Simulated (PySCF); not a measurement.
**P2 (diphosphorus) at PBE/STO-6G**

What is the vertical ionisation energy of P2 (diphosphorus) at PBE/STO-6G? The job is set up through a Python script.

The results are computed with PySCF 2.14.0.

21 further runs of the same task are left out: 10 that didn't finish, 11 set aside as unsound or not needed.

**The experiment to reproduce.**

NIST CCCBDB quotes, for the gas: vertical ionisation energy 10.62 eV.

The results are compared with them further down.

## 1. The molecule

The species is P2 (2 atoms), meant as a singlet with charge 0. SMILES: `P#P`. Geometry: the measured bond length.

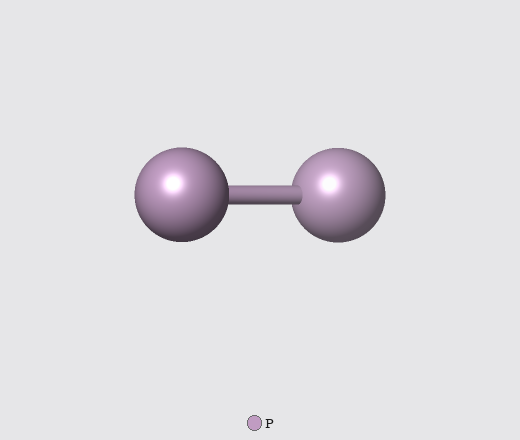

Viewed from a chosen angle; phosphorus pink.

## 2. A single-point energy at PBE/STO-6G

The input, geometry.xyz:

```xyz
2
P2
P      0.000000     0.000000     0.000000
P      0.000000     0.000000     1.893400
```

The input, job.py:

```python
from pyscf import gto, dft

system = gto.M(
    atom='geometry.xyz',
    verbose=3,
    basis='sto-6g',
    charge=0,
    max_memory=1860,
)

mf = dft.RKS(system)
mf.xc = 'pbe'
mf.grids.level = 5
mf.conv_tol = 1e-10
mf.kernel()
if not mf.converged:
    mf = mf.newton().run(mf.mo_coeff, mf.mo_occ)

etot = mf.e_tot
print(f'total energy: {etot:.8f} hartree')
```

Command:

```console
$ OMP_NUM_THREADS=1 python job.py
```

The program printed:

```text
converged SCF energy = -679.883379536161
total energy: -679.88337954 hartree
```

Run time: 1.6 s. Hardware: 1 thread of Arm Neoverse V1, shared host; peak memory 0.17 GiB.

## 3. The doublet cation

The input, start.xyz:

```xyz
2
P2
P      0.000000     0.000000     0.000000
P      0.000000     0.000000     1.893400
```

The input, job.py:

```python
from pyscf import gto, dft

mol = gto.Mole()
mol.atom = 'start.xyz'
mol.spin = 1
mol.verbose = 3
mol.basis = 'sto-6g'
mol.max_memory = 1860
mol.charge = 1
mol.build()

myscf = dft.UKS(mol)
myscf.xc = 'pbe'
myscf.conv_tol = 1e-10
myscf.grids.level = 5
myscf.kernel()
if not myscf.converged:
    myscf = myscf.newton().run(myscf.mo_coeff, myscf.mo_occ)

etot = myscf.e_tot
print('Final energy', etot)
```

Command:

```console
$ OMP_NUM_THREADS=1 python job.py
```

The program printed:

```text
WARN: HOMO -0.227780385720298 >= LUMO -0.227780385720297

converged SCF energy = -679.608693022126  <S^2> = 0.75183492  2S+1 = 2.0018341
Final energy -679.6086930221259
```

Run time: 2.4 s. Hardware: 1 thread of Arm Neoverse V1, shared host; peak memory 0.18 GiB.

## 4. Summary of results

At PBE/STO-6G:

| quantity | value |
| --- | --- |
| singlet P2: total energy | -679.88338 Eh |
| singlet P2: dipole moment | 0.00 D |
| singlet P2: HOMO energy | -2.89 eV |
| singlet P2: LUMO energy | 1.53 eV |
| singlet P2: HOMO–LUMO gap | 4.43 eV |
| doublet cation: total energy | -679.60869 Eh |
| doublet cation: HOMO energy (highest over α and β) | -12.06 eV |
| doublet cation: LUMO energy (lowest over α and β) | -11.93 eV |
| doublet cation: ⟨S²⟩ | 0.752 |
| vertical ionisation energy (to the doublet cation) | 7.475 eV |

**Reading.** Removing an electron at fixed nuclei costs 7.47 eV (721 kJ/mol). −ε(HOMO) before ionisation, 2.89 eV, is 4.58 eV below this ionisation energy. The measured vertical value is 10.62 eV (NIST CCCBDB): this level is 3.15 eV (30 %) too low. In a minimal basis such a difference can be off by several eV, whatever the method.
